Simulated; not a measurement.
# Na_i (void) in MgO (Fm-3m), charge +1

Wanted: the geometry of Na_i (void) at charge +1 in MgO (Fm-3m), and the states that it brings. We take a cell of 54 host atoms with 1 Na put in.

Main program and level: unnamed code; plane-wave PAW DFT, r2SCAN; relaxation and single points of a defect supercell at fixed charge in a uniform background.

**1. The structure**

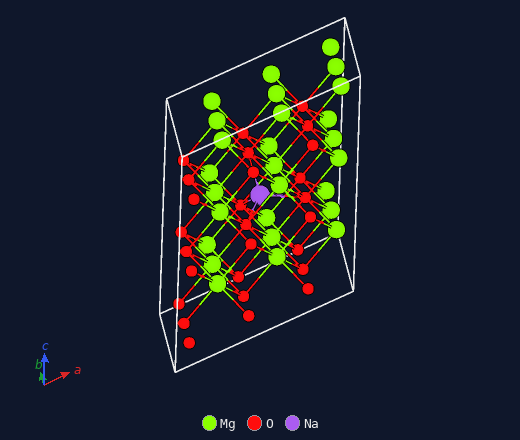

Start, viewed slightly off an axis; magnesium green, oxygen red, sodium purple. Bonds to atoms that aren't drawn are left out.

The cell holds 55 atoms: 27 Mg, 27 O and 1 Na. Its edges and angles: a = 8.925 Å, b = 8.925 Å, c = 8.925 Å, α = 60.0°, β = 60.0°, γ = 60.0°. It derives from MgO (space group Fm-3m). Nearest the centre at fractional (0.250, 0.250, 0.917): Na55 at 0.00 Å, Mg25 at 1.82 Å, O2 at 1.82 Å, Mg19 at 1.82 Å, O24 at 1.82 Å, O12 at 1.82 Å, Mg7 at 1.82 Å, Mg29 at 1.82 Å. The cell carries charge +1.

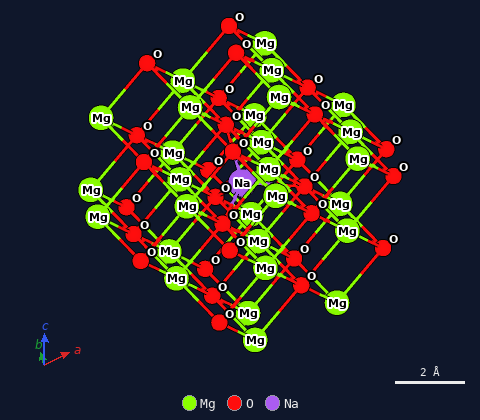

The atoms within 5 Å of the centre.

Screening for the image-charge correction: ε∞ = 3.24, ε0 = 10.37, from a response run on this crystal (DFPT, PBEsol) at that run's own cell.

The cell's shortest repeat is 8.9 Å.

**2. Relaxation, r2SCAN**

Random displacements of about 0.05 Å break the site symmetry at the start, so that the relaxation can reach a distorted minimum if there is one. Forces are taken at one point at (¼, ¼, ¼). The cell holds 1 electron fewer than the neutral one, with a uniform background that keeps it neutral on the whole.

qp1.relax/input.yaml reads:

```yaml
crystal:
  lattice:
    - [0.0, 6.31124291, 6.31124291]
    - [6.31124291, 0.0, 6.31124291]
    - [6.31124291, 6.31124291, 0.0]
  atoms:
    - { symbol: Mg, position: [0.0, 0.0, 0.0] }
    - { symbol: O, position: [0.16666667, 0.16666667, 0.16666667] }
    - { symbol: Mg, position: [0.0, 0.0, 0.33333333] }
    - { symbol: O, position: [0.16666667, 0.16666667, 0.5] }
    - { symbol: Mg, position: [0.0, 0.0, 0.66666667] }
    - { symbol: O, position: [0.16666667, 0.16666667, 0.83333333] }
    - { symbol: Mg, position: [0.0, 0.33333333, 0.0] }
    - { symbol: O, position: [0.16666667, 0.5, 0.16666667] }
    - { symbol: Mg, position: [0.0, 0.33333333, 0.33333333] }
    - { symbol: O, position: [0.16666667, 0.5, 0.5] }
    - { symbol: Mg, position: [0.0, 0.33333333, 0.66666667] }
    - { symbol: O, position: [0.16666667, 0.5, 0.83333333] }
    - { symbol: Mg, position: [0.0, 0.66666667, 0.0] }
    - { symbol: O, position: [0.16666667, 0.83333333, 0.16666667] }
    - { symbol: Mg, position: [0.0, 0.66666667, 0.33333333] }
    - { symbol: O, position: [0.16666667, 0.83333333, 0.5] }
    - { symbol: Mg, position: [0.0, 0.66666667, 0.66666667] }
    - { symbol: O, position: [0.16666667, 0.83333333, 0.83333333] }
    - { symbol: Mg, position: [0.33333333, 0.0, 0.0] }
    - { symbol: O, position: [0.5, 0.16666667, 0.16666667] }
    - { symbol: Mg, position: [0.33333333, 0.0, 0.33333333] }
    - { symbol: O, position: [0.5, 0.16666667, 0.5] }
    - { symbol: Mg, position: [0.33333333, 0.0, 0.66666667] }
    - { symbol: O, position: [0.5, 0.16666667, 0.83333333] }
    - { symbol: Mg, position: [0.33333333, 0.33333333, 0.0] }
    - { symbol: O, position: [0.5, 0.5, 0.16666667] }
    - { symbol: Mg, position: [0.33333333, 0.33333333, 0.33333333] }
    - { symbol: O, position: [0.5, 0.5, 0.5] }
    - { symbol: Mg, position: [0.33333333, 0.33333333, 0.66666667] }
    - { symbol: O, position: [0.5, 0.5, 0.83333333] }
    - { symbol: Mg, position: [0.33333333, 0.66666667, 0.0] }
    - { symbol: O, position: [0.5, 0.83333333, 0.16666667] }
    - { symbol: Mg, position: [0.33333333, 0.66666667, 0.33333333] }
    - { symbol: O, position: [0.5, 0.83333333, 0.5] }
    - { symbol: Mg, position: [0.33333333, 0.66666667, 0.66666667] }
    - { symbol: O, position: [0.5, 0.83333333, 0.83333333] }
    - { symbol: Mg, position: [0.66666667, 0.0, 0.0] }
    - { symbol: O, position: [0.83333333, 0.16666667, 0.16666667] }
    - { symbol: Mg, position: [0.66666667, 0.0, 0.33333333] }
    - { symbol: O, position: [0.83333333, 0.16666667, 0.5] }
    - { symbol: Mg, position: [0.66666667, 0.0, 0.66666667] }
    - { symbol: O, position: [0.83333333, 0.16666667, 0.83333333] }
    - { symbol: Mg, position: [0.66666667, 0.33333333, 0.0] }
    - { symbol: O, position: [0.83333333, 0.5, 0.16666667] }
    - { symbol: Mg, position: [0.66666667, 0.33333333, 0.33333333] }
    - { symbol: O, position: [0.83333333, 0.5, 0.5] }
    - { symbol: Mg, position: [0.66666667, 0.33333333, 0.66666667] }
    - { symbol: O, position: [0.83333333, 0.5, 0.83333333] }
    - { symbol: Mg, position: [0.66666667, 0.66666667, 0.0] }
    - { symbol: O, position: [0.83333333, 0.83333333, 0.16666667] }
    - { symbol: Mg, position: [0.66666667, 0.66666667, 0.33333333] }
    - { symbol: O, position: [0.83333333, 0.83333333, 0.5] }
    - { symbol: Mg, position: [0.66666667, 0.66666667, 0.66666667] }
    - { symbol: O, position: [0.83333333, 0.83333333, 0.83333333] }
    - { symbol: Na, position: [0.25, 0.25, 0.916667] }
  host:
    repeats: [3, 3, 3]
    atoms:
      - { symbol: Mg, position: [0.0, 0.0, 0.0] }
      - { symbol: O, position: [0.5, 0.5, 0.5] }
total_charge: 1
basis:
  ecutwfc: 500
  xc_grid: 2
hamiltonian:
  xc: r2scan
  pseudopotentials: { kind: paw, paw: { folder: soft_1 } }
kpoints:
  mp_grid: { grid: [1, 1, 1], shift: [0.25, 0.25, 0.25] }
scf:
  occupations: { method: fixed }
  max_iter: 80
output:
  forces: true
  charged_corrections:
    epsilon: 3.24
    static_epsilon: 10.37
    defect_position: [0.25, 0.25, 0.916667]
relax:
  f_tol: 0.02
  max_steps: 80
  random_displacement: { amplitude: 0.05, seed: 6952 }
checkpoint:
  write: "../qp1.relax.run"
  compress: false
  write_wavefunctions: true
  write_every: 100000
```

Started as:

```
$ dft run input.yaml --threads 4 --pin off --max-ram 7536MiB --backend cpu --events-out ev --progress --plain --runs-dir out
```

Numbers of over 12 decimals in the logs are rounded to 6 here.

The program printed:

```text
[... repeated set-up lines and file paths are left out, and long positions are rounded to six places ...]
Engine: dft, x86_64-unknown-linux-gnu
Pseudopotentials: kind: paw
Pseudopotential: Mg, paw, valence charge 10, recommended cutoff 500 eV (meta_gga), soft_1/Mg.paw
Pseudopotential: O, paw, valence charge 6, recommended cutoff 500 eV (meta_gga), soft_1/O.paw
Pseudopotential: Na, paw, valence charge 9, recommended cutoff 500 eV (meta_gga), soft_1/Na.paw
Functional definition: r2SCAN
  parameter k0 = 0.174
  parameter k1 = 0.065
  parameter a1 = 4.9479
  exchange = r2scan_x(k0 = k0, k1 = k1, a1 = a1)
  correlation = r2scan_c
Crystal: 55 atoms, lattice volume = 502.776 Å³
Basis set: ecut = 500 eV, 12675 PW (Γ), exchange–correlation on 144×144×144 points (8 copies of the dense FFT grid, shifted against one another)
Bands: 275, of which v1, the nominal top of the filled ones, is band 220 counted from 1 (219 counted from 0)
Symmetry: 1 space group operations
k-points: 1
Non-local potential: Mg, projectors of the file, l = 0: 3, l = 1: 2, l = 2: 1
Non-local potential: O, projectors of the file, l = 0: 2, l = 1: 2, l = 2: 1
Non-local potential: Na, projectors of the file, l = 0: 3, l = 1: 2, l = 2: 1
PAW form: soft (Blöchl's): semilocal exchange-correlation on the pseudo side does not see the compensation charge
PAW frozen core: Mg, regenerated for the run's functional (the file was generated under x = pbe(κ = 0.804, μ = 0.219515), c = pbe(β = 0.066725))
PAW frozen core: O, regenerated for the run's functional (the file was generated under x = pbe(κ = 0.804, μ = 0.219515), c = pbe(β = 0.066725))
PAW frozen core: Na, regenerated for the run's functional (the file was generated under x = pbe(κ = 0.804, μ = 0.219515), c = pbe(β = 0.066725))
PAW one-centre angular grid: Mg, 302 points (default); XC on 224 Gauss nodes
PAW one-centre angular grid: O, 302 points (default); XC on 160 Gauss nodes
PAW one-centre angular grid: Na, 302 points (default); XC on 317 of its mesh's 2451 points in the sphere
Initial density: superposition of atomic densities (chi_scale 0.1, normalization cell, long waves kept (reshape's long-wave potential 0.22 eV rms))
Initial wavefunctions: pseudopotential atomic-orbital guess
Functional: x = r2scan, c = r2scan; τ floored in thin density (d = 2e-4 eV/Å³)
SCF iter   1: F=—  HF=-68931.021254 eV  |F-HF|=—  |Δ(HF+E_count)|=         —  Δρ=8.73e-2  dr2=2.27e1  dr2_τ=2.08e0  ethr=3.10e-3  ⟨swp⟩=5.0  Hψ=818  notcnv=0  defer=52
preconditioner: auto → Resta (q_TF=auto, 2.668 Å⁻¹)  ε∞=3.0  [insulator: Δε(μ)=4.871 eV  Ē_g=17.083 eV  n_scr=168 (ndim 8)  ℏωp=24.3 eV  f_vac=0.000  ε∞_Penn≈3.0]
SCF iter   2: F=—  HF=-68936.825046 eV  |F-HF|=—  |Δ(HF+E_count)|=    5.80e0  Δρ=4.34e-2  dr2=6.39e0  dr2_τ=2.89e-1  ethr=3.10e-3  ⟨swp⟩=2.0  Hψ=496  notcnv=0  defer=49
SCF iter   3: F=—  HF=-68940.518634 eV  |F-HF|=—  |Δ(HF+E_count)|=    3.69e0  Δρ=1.04e-2  dr2=3.39e-1  dr2_τ=4.30e-2  ethr=1.45e-3  ⟨swp⟩=3.0  Hψ=491  notcnv=0  defer=53
SCF iter   4: F=—  HF=-68940.733291 eV  |F-HF|=—  |Δ(HF+E_count)|=   2.15e-1  Δρ=4.21e-3  dr2=6.67e-2  dr2_τ=9.45e-3  ethr=7.70e-5  ⟨swp⟩=3.0  Hψ=340  notcnv=0  defer=53
SCF iter   5: F=—  HF=-68940.727794 eV  |F-HF|=—  |Δ(HF+E_count)|=   5.50e-3  Δρ=8.87e-4  dr2=2.11e-3  dr2_τ=1.95e-4  ethr=1.52e-5  ⟨swp⟩=2.0  Hψ=404  notcnv=0  defer=53
SCF iter   6: F=—  HF=-68940.731434 eV  |F-HF|=—  |Δ(HF+E_count)|=   3.64e-3  Δρ=2.70e-4  dr2=2.46e-4  dr2_τ=3.14e-5  ethr=4.79e-7  ⟨swp⟩=2.0  Hψ=342  notcnv=0  defer=53
SCF iter   7: F=—  HF=-68940.731439 eV  |F-HF|=—  |Δ(HF+E_count)|=   4.43e-6  Δρ=6.26e-5  dr2=1.07e-5  dr2_τ=1.75e-6  ethr=5.59e-8  ⟨swp⟩=2.0  Hψ=334  notcnv=0  defer=53
SCF iter   8: F=-68940.731448 eV  HF=-68940.731448 eV  |F-HF|=3.30e-7  |Δ(HF+E_count)|=   9.32e-6  Δρ=1.34e-5  dr2=4.60e-7  dr2_τ=6.55e-8  ethr=2.27e-9  ⟨swp⟩=4.0  Hψ=721  notcnv=0
SCF 1 converged in 8 iterations: F = -68940.731448 eV  dr2 = 4.60e-7
  greatest PAW one-centre occupation: 1.007 electrons in one spin orbital (limit 2), on the Na atom at site 54 (counted from 0), in its partial waves of l = 1
relax step   1: F+E_penalty+E_count = -68940.73144820 eV  Δ(F+E_penalty+E_count) = +0.000e0 eV  max|allowed force component| = 4.861e0 eV/Å  Δτ_max = 0.0000 Å  (8 SCF iters, dr2 threshold 1.00e-5 eV, accepted)
[... the SCF cycles and remarks between the steps are left out from here to the last step ...]
relax step   2: F+E_penalty+E_count = -68943.70098626 eV  Δ(F+E_penalty+E_count) = -2.970e0 eV  max|allowed force component| = 3.029e0 eV/Å  Δτ_max = 0.1015 Å  (6 SCF iters, dr2 threshold 1.00e-4 eV, accepted)
relax step   3: F+E_penalty+E_count = -68946.06012973 eV  Δ(F+E_penalty+E_count) = -2.359e0 eV  max|allowed force component| = 6.747e-1 eV/Å  Δτ_max = 0.1950 Å  (6 SCF iters, dr2 threshold 1.00e-4 eV, accepted)
relax step   4: F+E_penalty+E_count = -68946.26204461 eV  Δ(F+E_penalty+E_count) = -2.019e-1 eV  max|allowed force component| = 2.375e-1 eV/Å  Δτ_max = 0.0937 Å  (6 SCF iters, dr2 threshold 2.85e-5 eV, accepted)
relax step   5: F+E_penalty+E_count = -68946.29144351 eV  Δ(F+E_penalty+E_count) = -2.940e-2 eV  max|allowed force component| = 3.069e-2 eV/Å  Δτ_max = 0.0271 Å  (5 SCF iters, dr2 threshold 3.52e-6 eV, accepted)
relax step   6: F+E_penalty+E_count = -68946.29140885 eV  Δ(F+E_penalty+E_count) = +3.466e-5 eV  max|allowed force component| = 4.013e-2 eV/Å  Δτ_max = 0.0034 Å  (5 SCF iters, rejected (line search))
relax step   7: F+E_penalty+E_count = -68946.29144423 eV  Δ(F+E_penalty+E_count) = -7.251e-7 eV  max|allowed force component| = 3.105e-2 eV/Å  Δτ_max = 0.0000 Å  (5 SCF iters, accepted)
relax step   8: F+E_penalty+E_count = -68946.29140999 eV  Δ(F+E_penalty+E_count) = +3.425e-5 eV  max|allowed force component| = 4.011e-2 eV/Å  Δτ_max = 0.0034 Å  (5 SCF iters, rejected (line search))
SCF iter   1: F=—  HF=-68946.290957 eV  |F-HF|=—  |Δ(HF+E_count)|=         —  Δρ=8.95e-5  dr2=2.88e-5  dr2_τ=4.03e-4  ethr=6.32e-8  ⟨swp⟩=4.0  Hψ=572  notcnv=0  defer=53
SCF iter   2: F=—  HF=-68946.291555 eV  |F-HF|=—  |Δ(HF+E_count)|=   5.98e-4  Δρ=4.80e-5  dr2=8.82e-6  dr2_τ=6.43e-7  ethr=6.54e-9  ⟨swp⟩=2.0  Hψ=487  notcnv=0  defer=46
SCF iter   3: F=—  HF=-68946.291554 eV  |F-HF|=—  |Δ(HF+E_count)|=   4.75e-7  Δρ=1.64e-5  dr2=8.82e-7  dr2_τ=1.89e-7  ethr=2.01e-9  ⟨swp⟩=2.0  Hψ=434  notcnv=0  defer=46
SCF iter   4: F=-68946.291554 eV  HF=-68946.291554 eV  |F-HF|=2.41e-8  |Δ(HF+E_count)|=   1.75e-8  Δρ=5.11e-6  dr2=6.16e-8  dr2_τ=8.50e-9  ethr=2.27e-11  ⟨swp⟩=3.0  Hψ=946  notcnv=0
SCF 9 converged in 4 iterations: F = -68946.291554 eV  dr2 = 6.16e-8
relax step   9: F+E_penalty+E_count = -68946.29155444 eV  Δ(F+E_penalty+E_count) = -1.102e-4 eV  max|allowed force component| = 7.515e-3 eV/Å  Δτ_max = 0.0015 Å  (4 SCF iters, accepted)
NSCF: frozen V_eff on 1 k-points
the band table was solved once a step of the walk had ended and its energy, with any forces and stress, was formed, with the checks that follow a solve (1144 applications of the Hamiltonian). They found nothing against the state; [...]
iter 1 solved again at ethr=1.40e-11 eV; its pass at ethr=3.10e-3 eV (dr2=6.17e-8 eV) is discarded
SCF iter   1: F=—  HF=-68946.291554 eV  |F-HF|=—  |Δ(HF+E_count)|=         —  Δρ=5.11e-6  dr2=6.17e-8  dr2_τ=8.51e-9  ethr=1.40e-11  ⟨swp⟩=1.0  Hψ=766  notcnv=0
SCF iter   2: F=-68946.291554 eV  HF=-68946.291554 eV  |F-HF|=6.71e-9  |Δ(HF+E_count)|=   2.66e-8  Δρ=2.77e-6  dr2=1.86e-8  dr2_τ=1.69e-9  ethr=1.40e-11  ⟨swp⟩=4.0  Hψ=611  notcnv=0
SCF 10 converged in 2 iterations: F = -68946.291554 eV  dr2 = 1.86e-8
NSCF: frozen V_eff on 1 k-points
the band table was solved once a step of the walk had ended and its energy, with any forces and stress, was formed, with the checks that follow a solve (798 applications of the Hamiltonian). They found nothing against the state; [...]
SCF converged after 2 iterations
Free energy (F): -68946.291554 eV
Harris-Foulkes:  -68946.291554 eV  (|F-HF|=6.71e-9)
Internal energy: -68946.291554 eV  (E = F + TS)
E sigma→0 (E₀):  -68946.291554 eV
Fermi energy:    7.917851 eV
--- Per-component energies (eV) ---
  E_band       = -8509.538242
  E_kinetic    = 6727.912920
  E_local      = -46743.772897  (includes V_loc(G=0)·N_el)
  E_nonlocal   = 6943.483252
  E_hartree    = 15548.008978
  E_xc         = -2698.312109
  E_vxc        = -3887.871890  (∫ρ·V_xc dr)
  E_paw        = -12966.447804  (= ΣΔE_a)
  E_vpaw       = -2893.835713  (= ΣTr[D̂ρ^β])
  E_aug_tail   = 0.007501  (compensation charges beyond the density's cutoff)
  E_vtau       = 248.520501  (kinetic-family band-sum trace: ∫τ·v_τ [+ j·A + Jᵃ·Aᵃ] dr)
  E_ewald      = -35755.575099
  E_core_change = -1.596295  (= ΣΔE_core)
  E_smearing   = -0.000000  (= −TS)
  E_closure    = 0.000000  (closes the sum)
  E_deformation_potential = 18.793726  (in the stress; not in F)
  Σ components = -68946.291554   (vs F -68946.291554, Δ=0.00e0)
--- Forces (eV/Å), atoms counted from 1 ---
  atom   1  Mg     0.00004359     0.00134496    -0.00033749
  atom   2  O     -0.00025883     0.00397466    -0.00326100
  [... 3 atoms left out ...]
  atom   6  O     -0.00254006     0.00054134     0.00236556
  atom   7  Mg     0.00003017     0.00178633     0.00121320
  atom   8  O      0.00231251     0.00075535     0.00016674
  [... 3 atoms left out ...]
  atom  12  O      0.00112340    -0.00179016     0.00402860
  [... 6 atoms left out ...]
  atom  19  Mg     0.00174218     0.00174541     0.00532076
  [... 4 atoms left out ...]
  atom  24  O     -0.00227983     0.00080195    -0.00206106
  atom  25  Mg    -0.00179883     0.00028618     0.00112869
  [... 3 atoms left out ...]
  atom  29  Mg    -0.00026591     0.00288720    -0.00153297
  [... 25 atoms left out ...]
  atom  55  Na     0.00775741    -0.00699706    -0.00669229
  max |Σ_I F_I| component: 2.46e-2 eV/Å
--- Charged-cell corrections in eV (Makov–Payne, q = +1.000 e, ε = 10.370) ---
  F (periodic)     = -68946.291554  (uncorrected; the corrections below are reported, never added to it)
  E_corr1          = +0.252188  (monopole, q²α_M/2εL)
  F Makov-Payne    = -68946.039366  (F + E_corr1; no measured alignment; for a localised charge, not one spread in a band: unchecked)
  no potential alignment in this run, which stands beside a crystal: run the host's input off dft write-host-input, and read the two finished runs by dft place-levels (neither reads a slab, a wire or a sheet, whose cell leaves a vacuum)
--- Band table (eV) ---
  k-point 0: bands = ["-67.7599", "-67.7540", "-67.7538", "-67.7442", [... 267 left out ...] "21.5883", "21.5894", "21.6327", "21.7589"]
--- Relaxed structure (9 steps of the walk, 7 accepted, 0 SCFs on fresh bases) ---
  F+E_penalty+E_count = -68946.29155444 eV   max|allowed force component| = 7.515e-3 eV/Å
  atoms:
    - { symbol: Mg, position: [-0.000765, -0.001412, -0.000440] }
    - { symbol: O, position: [0.161327, 0.160723, 0.184318] }
    [... 3 atoms left out ...]
    - { symbol: O, position: [0.161342, 0.160651, 0.828651] }
    - { symbol: Mg, position: [-0.041785, 0.346881, 0.014744] }
    - { symbol: O, position: [0.166706, 0.501361, 0.169228] }
    [... 3 atoms left out ...]
    - { symbol: O, position: [0.161350, 0.516500, 0.828508] }
    [... 6 atoms left out ...]
    - { symbol: Mg, position: [0.347518, -0.042908, 0.014939] }
    [... 4 atoms left out ...]
    - { symbol: O, position: [0.517745, 0.160595, 0.828282] }
    - { symbol: Mg, position: [0.347933, 0.347365, 0.015219] }
    [... 3 atoms left out ...]
    - { symbol: Mg, position: [0.347675, 0.347134, 0.624938] }
    [... 25 atoms left out ...]
    - { symbol: Na, position: [0.251129, 0.249649, 0.917469] }
```

The job ended after 1.8 min (4 threads of Intel Xeon Platinum 8259CL at 2.50GHz (Skylake/Cascade Lake), shared host; peak memory 1.6 GiB; 6.4 min of CPU time).

Relaxation path:

```csv
step,energy less that of the first step (eV),largest force component (eV/Å)
1,0.0000,4.8606
2,-2.9695,3.0287
3,-5.3287,0.6747
4,-5.5306,0.2375
5,-5.5600,0.0307
6,-5.5600,0.0401
7,-5.5600,0.0311
8,-5.5600,0.0401
9,-5.5601,0.0075
```

Relaxation steps 6, 8 were tried and not accepted.

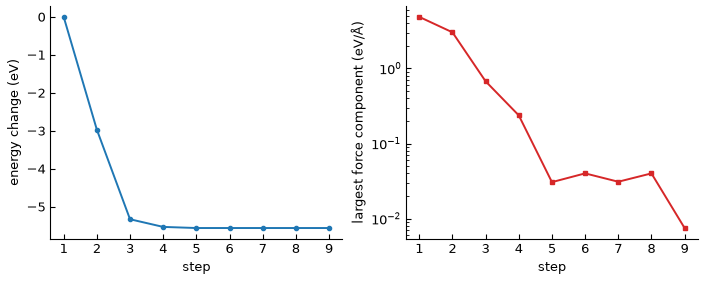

Energy and largest force along the relaxation.

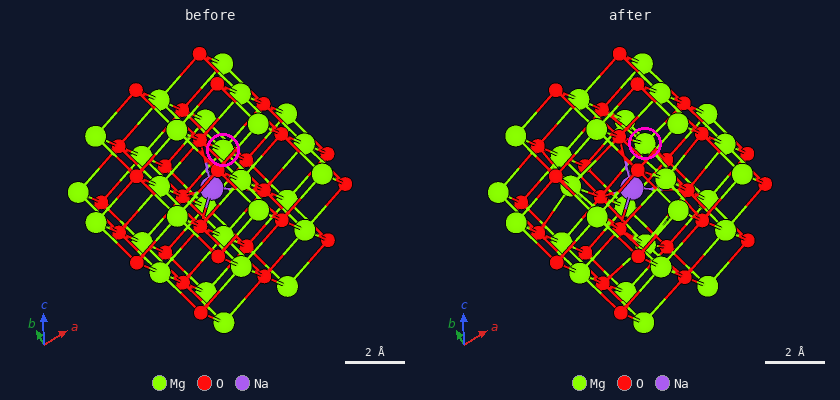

Before and after: the atoms that start within 5 Å of the centre. Mg25, which moves most, is ringed if it is among them.

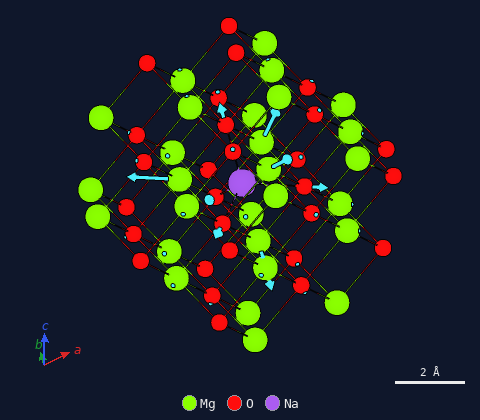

Displacements in the relaxation from the typed sites near the centre, exaggerated, the mean shift taken out; the longest in the cell stands for 0.31 Å.

The atoms that moved most (Å, from the sites as typed, ahead of the random displacement, the mean shift of all atoms taken out):

```csv
atom,dx,dy,dz,length
Mg25,0.182,0.181,0.181,0.314
Mg19,-0.179,0.177,-0.181,0.310
Mg29,-0.179,-0.180,0.178,0.310
Mg7,0.176,-0.178,-0.178,0.307
O24,-0.073,0.073,0.074,0.127
O12,0.071,-0.071,0.071,0.123
O2,0.071,0.070,-0.071,0.123
O6,-0.070,-0.070,-0.071,0.122
```

The largest force component ends at 0.0075 eV/Å, within the tolerance of 0.02 eV/Å. The energy fell by 5.56 eV, counted from the randomly displaced start.

Neighbours of Na55 at the end:

```csv
atom,distance (Å)
O24,1.943
O2,1.945
O12,1.945
O6,1.950
Mg25,2.130
Mg29,2.132
Mg19,2.132
Mg7,2.135
```

(Continued in part 2 of 2.)

[Logs are printed without paths, hosts, clocks, repeated set-up lines and the standing remarks that a program may print on its own settings, such as how far it seeks lower states.]

[Hosts, paths, dates, database ids (printed as entryN), source tags and the programs' standing remarks are cut or masked in the printed files.]

[A defect's name tells the site on which it was built; relaxed atoms can leave that site.]

[For some hosts the program warned that the k-mesh of the response run may be too coarse for force constants and the static dielectric constant; such warnings are not shown here.]
